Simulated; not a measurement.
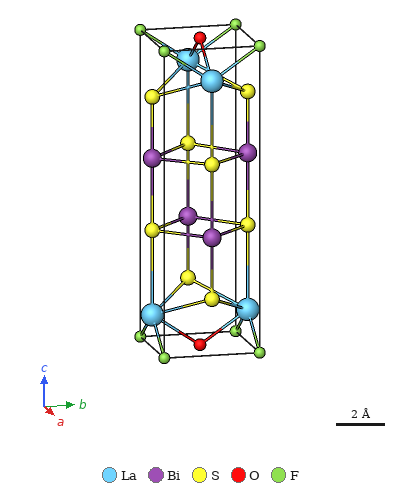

The structure (ball-and-stick view of the cell of the calculation, seen slightly off an axis).

# Single-point calculation of La$_{2}$Bi$_{2}$S$_{4}$OF

- system: La$_{2}$Bi$_{2}$S$_{4}$OF (Pmm2, 10 atoms in the cell)
- method: DFT PBE, scalar-relativistic, plane waves, PAW, no spin polarisation

The structure derives from a Materials Project entry. Figures and captions count atoms from 1; the log counts them from 0 in places.

## Input file
```yaml
crystal:
  lattice:
    - [4.109577, 0.0, 0.0]
    - [0.0, 4.109577, 0.0]
    - [0.0, 0.0, 13.150136]
  atoms:
    - { symbol: La, position: [0.5, 0.0, 0.106034] }
    - { symbol: La, position: [0.0, 0.5, 0.893966] }
    - { symbol: Bi, position: [0.5, 0.0, 0.616493] }
    - { symbol: Bi, position: [0.0, 0.5, 0.383507] }
    - { symbol: S, position: [0.5, 0.0, 0.381909242] }
    - { symbol: S, position: [0.0, 0.5, 0.621893] }
    - { symbol: S, position: [0.5, 0.0, 0.816653] }
    - { symbol: S, position: [0.0, 0.5, 0.183347] }
    - { symbol: O, position: [0.5, 0.5, 0.0] }
    - { symbol: F, position: [0.0, 0.0, 0.0] }
basis:
  ecutwfc: 420
  fft_grid_basis: typed
kpoints:
  mp_grid: { grid: [6, 6, 2] }
hamiltonian:
  xc: pbe
  pseudopotentials: { kind: paw }
scf:
  occupations: { method: gaussian, width: 0.05 }
output:
  forces: true
  stress: true
  eigenvalues: true
  bader: true
  write_density: true
  volumetric_format: npy
```

Hardware: 2 threads of Arm Neoverse N1, 98 GiB of memory available, shared host.

Launch command:
```bash
dft run input.yaml --threads 2 --pin off --max-ram 4096MiB --backend cpu --events-out ev --progress --plain --runs-dir out
```

## Log
```
Engine: dft, aarch64-unknown-linux-gnu
Pseudopotentials: kind: paw
Pseudopotential: La, paw, valence charge 11, recommended cutoff 420 eV (normal), La.paw
Pseudopotential: Bi, paw, valence charge 15, recommended cutoff 420 eV (normal), Bi.paw
Pseudopotential: S, paw, valence charge 6, recommended cutoff 420 eV (normal), S.paw
Pseudopotential: O, paw, valence charge 6, recommended cutoff 420 eV (normal), O.paw
Pseudopotential: F, paw, valence charge 7, recommended cutoff 420 eV (normal), F.paw
Functional definition: PBE
  parameter kappa = 0.804
  parameter beta = 0.06672455060314922
  exchange = pbe_x(kappa = kappa, mu = beta*pi^2/3)
  correlation = pbe_c(beta = beta)
Crystal: 10 atoms, lattice volume = 222.088 Å³
Basis set: ecut = 420 eV, 4323 PW (Γ), exchange–correlation on 60×60×180 points (8 copies of the dense FFT grid, shifted against one another)
Bands: 55, of which v1, the nominal top of the filled ones, is band 45 counted from 1 (44 counted from 0)
Symmetry: 4 space group operations
Space group: Pmm2 (ITA 25), of the structure as read, at distance tolerance 6.1e-5 Å
k-points: 32 of 72
Non-local potential: La, projectors of the file, l = 0: 3, l = 1: 2, l = 2: 2, l = 3: 3
Non-local potential: Bi, projectors of the file, l = 0: 2, l = 1: 2, l = 2: 2, l = 3: 2
Non-local potential: S, projectors of the file, l = 0: 2, l = 1: 2, l = 2: 2
Non-local potential: O, projectors of the file, l = 0: 2, l = 1: 2, l = 2: 1
Non-local potential: F, projectors of the file, l = 0: 2, l = 1: 2, l = 2: 1
PAW form: soft (Blöchl's): semilocal exchange-correlation on the pseudo side does not see the compensation charge
PAW one-centre angular grid: La, 590 points (default); XC on 64 Gauss nodes
PAW one-centre angular grid: Bi, 590 points (default); XC on 64 Gauss nodes
PAW one-centre angular grid: S, 110 points (default); XC on 64 Gauss nodes
PAW one-centre angular grid: O, 110 points (default); XC on 64 Gauss nodes
PAW one-centre angular grid: F, 110 points (default); XC on 64 Gauss nodes
Initial density: superposition of atomic densities (neutral atoms: chi_scale 0, normalization atom), corrected by the library's trained network
Initial wavefunctions: pseudopotential atomic-orbital guess
Functional: x = pbe(κ = 0.804, μ = 0.2195149727645171), c = pbe(β = 0.06672455060314922)
SCF iter   1: F=—  HF=-42290.286059 eV  |F-HF|=—  |Δ(HF+E_count)|=         —  Δρ=3.15e-3  dr2=1.20e-1  ethr=1.77e-3  ⟨swp⟩=6.9  Hψ=7667  notcnv=0
preconditioner: auto → Resta (q_TF=auto, 2.343 Å⁻¹)  ε∞=4.8  [insulator: Δε(μ)=0.063 eV  Ē_g=10.112 eV  σ=0.050 eV  W_gap=0.55  n_scr=48 (ndim 8)  ℏωp=19.8 eV  f_vac=0.000  D(μ)=4.35/eV (n_scr^D=26)  ε∞_Penn≈4.8]
SCF iter   2: F=—  HF=-42290.272036 eV  |F-HF|=—  |Δ(HF+E_count)|=   1.40e-2  Δρ=1.83e-3  dr2=2.68e-2  ethr=1.35e-4  ⟨swp⟩=3.0  Hψ=2464  notcnv=0  defer=140
SCF iter   3: F=—  HF=-42290.268168 eV  |F-HF|=—  |Δ(HF+E_count)|=   3.87e-3  Δρ=8.60e-4  dr2=2.70e-3  ethr=3.01e-5  ⟨swp⟩=4.7  Hψ=3036  notcnv=0  defer=76
automatic band count: iteration 3 solves 53 bands in place of 55: the levels show a gap, and the empty bands left out lie too high to hold charge; the band table lists the bands solved (type scf.n_extra_bands for more)
SCF iter   4: F=—  HF=-42290.267871 eV  |F-HF|=—  |Δ(HF+E_count)|=   2.97e-4  Δρ=4.65e-4  dr2=5.52e-4  ethr=3.03e-6  ⟨swp⟩=2.2  Hψ=3109  notcnv=0  defer=70
SCF iter   5: F=—  HF=-42290.267831 eV  |F-HF|=—  |Δ(HF+E_count)|=   3.97e-5  Δρ=1.13e-4  dr2=4.02e-5  ethr=6.20e-7  ⟨swp⟩=2.0  Hψ=2721  notcnv=0  defer=70
SCF iter   6: F=—  HF=-42290.268169 eV  |F-HF|=—  |Δ(HF+E_count)|=   3.37e-4  Δρ=5.88e-5  dr2=1.05e-5  ethr=4.51e-8  ⟨swp⟩=2.0  Hψ=3049  notcnv=0  defer=70
SCF iter   7: F=—  HF=-42290.268169 eV  |F-HF|=—  |Δ(HF+E_count)|=   2.67e-7  Δρ=1.20e-5  dr2=4.00e-7  ethr=1.18e-8  ⟨swp⟩=2.1  Hψ=2654  notcnv=0  defer=70
SCF iter   8: F=-42290.268169 eV  HF=-42290.268169 eV  |F-HF|=2.35e-8  |Δ(HF+E_count)|=   3.63e-7  Δρ=4.46e-6  dr2=5.38e-8  ethr=1.12e-10  ⟨swp⟩=15.7  Hψ=8853  notcnv=0
SCF 1 converged in 8 iterations: F = -42290.268169 eV  dr2 = 5.38e-8
  greatest PAW one-centre occupation: 0.990 electrons in one spin orbital (limit 2), on the Bi atom at site 2 (counted from 0), in its partial waves of l = 2
SCF converged after 8 iterations
Free energy (F): -42290.268169 eV
Harris-Foulkes:  -42290.268169 eV  (|F-HF|=2.35e-8)
Internal energy: -42290.262421 eV  (E = F + TS)
E sigma→0 (E₀):  -42290.265295 eV
Entropy (-TS):   -0.005749 eV (-0.575 meV/atom)
Fermi energy:    10.349216 eV
--- Per-component energies (eV) ---
  E_band       = -284.523375
  E_kinetic    = 1792.359419
  E_local      = -5387.426400  (includes V_loc(G=0)·N_el)
  E_nonlocal   = 1552.033865
  E_hartree    = 1856.674641
  E_xc         = -1125.720956
  E_vxc        = -1132.535013  (∫ρ·V_xc dr)
  E_paw        = -34919.429706  (= ΣΔE_a)
  E_vpaw       = -822.302651  (= ΣTr[D̂ρ^β])
  E_aug_tail   = 0.003609  (compensation charges beyond the density's cutoff)
  E_ewald      = -6058.756893
  E_smearing   = -0.005749  (= −TS)
  E_closure    = 0.000000  (closes the sum)
  Σ components = -42290.268169   (vs F -42290.268169, Δ=0.00e0)
--- Forces (eV/Å), atoms counted from 1 ---
  atom   1  La     0.00000000     0.00000000    -0.03553066
  atom   2  La     0.00000000     0.00000000    -0.05274373
  atom   3  Bi     0.00000000     0.00000000     0.08752238
  atom   4  Bi     0.00000000     0.00000000     0.00033722
  atom   5  S      0.00000000     0.00000000    -0.04953504
  atom   6  S      0.00000000     0.00000000    -0.07474936
  atom   7  S      0.00000000     0.00000000    -0.07794807
  atom   8  S      0.00000000     0.00000000     0.14159111
  atom   9  O      0.00000000     0.00000000     0.03892758
  atom  10  F      0.00000000     0.00000000     0.02210528
  max |Σ_I F_I| component: 2.33e-5 eV/Å
--- Stress (GPa, compression-positive) ---
       -0.138197       0.000000       0.000000
        0.000000      -0.161617       0.000000
        0.000000       0.000000       1.146113
  P = ⅓ Tr σ = 0.2821 GPa (2.821 kbar)
--- Band table (eV; the first three rows and the last of 32) ---
  k-point 0: bands = ["-22.9625", "-22.8313", "-15.5405", "-13.4999", "-13.4862", "-13.4532", "-13.4502", "-13.4498", "-13.4392", "-13.4361", "-13.4360", "-13.4251", "-13.4113", "-8.4812", "-6.6932", "-6.6698", "-6.5535", "-6.3581", "-6.3358", "-5.6522", "-4.5918", "-4.0222", "-2.5717", "-2.4931", "0.4959", "1.0845", "2.5545", "2.8889", "2.8913", "4.5525", "5.2670", "5.7620", "5.7623", "6.1444", "6.1447", "6.4798", "6.4870", "6.9698", "7.7177", "7.7282", "7.7424", "8.0020", "8.0584", "8.0650", "10.8248", "11.2732", "11.7794", "11.8235", "11.8676", "11.8801", "11.8919", "11.8996", "11.9218"]
  k-point 1: bands = ["-22.9625", "-22.8313", "-15.5405", "-13.4999", "-13.4862", "-13.4532", "-13.4502", "-13.4498", "-13.4393", "-13.4361", "-13.4360", "-13.4251", "-13.4113", "-8.4812", "-6.6932", "-6.6698", "-6.5554", "-6.3581", "-6.3358", "-5.6432", "-4.6189", "-3.9937", "-2.6450", "-2.4276", "0.5288", "1.0488", "2.5359", "2.8888", "2.8911", "4.4084", "5.7460", "5.7462", "5.9243", "6.2287", "6.2288", "6.2727", "6.3964", "6.4032", "7.5647", "7.7634", "7.7751", "8.0271", "8.0354", "8.4545", "10.8227", "11.2700", "11.6406", "11.7794", "11.8789", "11.8898", "11.8996", "11.9097", "11.9223"]
  k-point 2: bands = ["-22.9451", "-22.8283", "-15.5671", "-13.4962", "-13.4841", "-13.4515", "-13.4491", "-13.4480", "-13.4385", "-13.4373", "-13.4339", "-13.4275", "-13.4144", "-8.5980", "-6.7444", "-6.6685", "-6.5766", "-6.4506", "-6.3324", "-5.4737", "-4.4194", "-3.8472", "-2.5393", "-2.4330", "0.0646", "0.6260", "2.6066", "2.8838", "2.9265", "4.7291", "5.3939", "5.9890", "6.0397", "6.1546", "6.2772", "6.5970", "6.7039", "6.9576", "7.2623", "7.5177", "7.5497", "7.7882", "7.9024", "8.3847", "11.1958", "11.4469", "11.7003", "11.8069", "11.8408", "11.8770", "11.8895", "11.9147", "11.9637"]
  k-point 31: bands = ["-22.8340", "-22.7971", "-15.7524", "-13.4765", "-13.4740", "-13.4589", "-13.4584", "-13.4558", "-13.4454", "-13.4406", "-13.4401", "-13.4115", "-13.3981", "-9.1256", "-6.8795", "-6.6995", "-6.6649", "-6.6312", "-6.3774", "-4.9371", "-2.9863", "-2.9504", "-2.5713", "-2.5482", "-0.4035", "-0.3915", "2.9003", "2.9004", "3.3103", "3.8896", "3.8901", "4.5379", "4.5463", "5.7514", "5.7520", "6.7565", "6.8227", "6.8919", "6.8983", "6.9246", "6.9815", "7.0686", "7.7568", "7.8047", "11.6968", "11.7533", "11.7944", "11.8180", "11.8212", "11.8277", "11.9140", "11.9244", "12.0101"]
--- Bader charges: 10 sites ---
  site symbol  charge [e]  shift [e]
     0     La      2.0406     0.0000
     1     La      2.0399     0.0000
     2     Bi      1.0778     0.0004
     3     Bi      1.0631     0.0004
     4      S     -0.9335     0.0000
     5      S     -0.9349     0.0000
     6      S     -1.1302     0.0004
     7      S     -1.1295     0.0004
     8      O     -1.2912     0.0001
     9      F     -0.8022     0.0000
  estimated error of the sums over rays = 4.3e-4 e
```

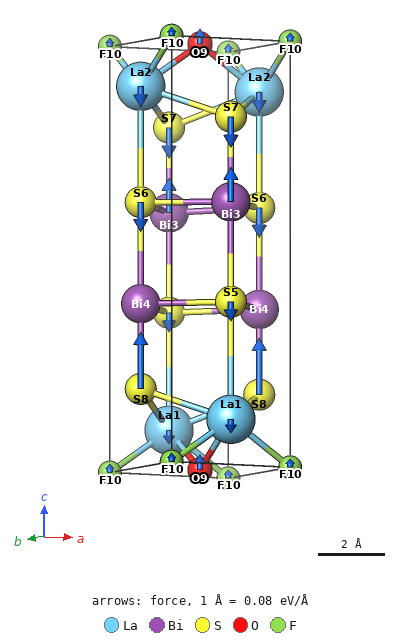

Forces on the atoms as blue arrows (ball-and-stick view of the cell of the calculation, seen at an oblique angle; atoms are numbered from 1 in the order of the input). The largest act on S8 (0.14 eV/Å); Bi3 (0.09 eV/Å); S7 (0.08 eV/Å); S6 (0.07 eV/Å), among others. The geometry is not a stationary point of this energy.

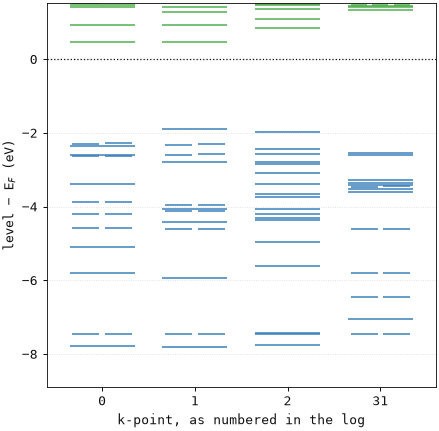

Kohn–Sham levels near the Fermi level (dotted) at the few k-points that the log prints; levels within 0.02 eV of each other stand side by side. The system is metallic on the full mesh.

## Results in brief

```csv
quantity,value
outcome,converged
space group (tolerance 0.01 Å),Pmm2 (25)
electrons treated,89
free energy,−42290.2682 eV
Fermi energy,10.349 eV
gap on the k-point mesh,none (metallic)
pressure,0.28 GPa
largest force (length of the vector),0.142 eV/Å
wall time,78 s (CPU time 2.6 min)
peak memory,0.63 GiB
```

Spin–orbit coupling is left out, which matters for Bi. The cell holds an odd number of electrons but the run has no spin polarisation, so it comes out as a metal.
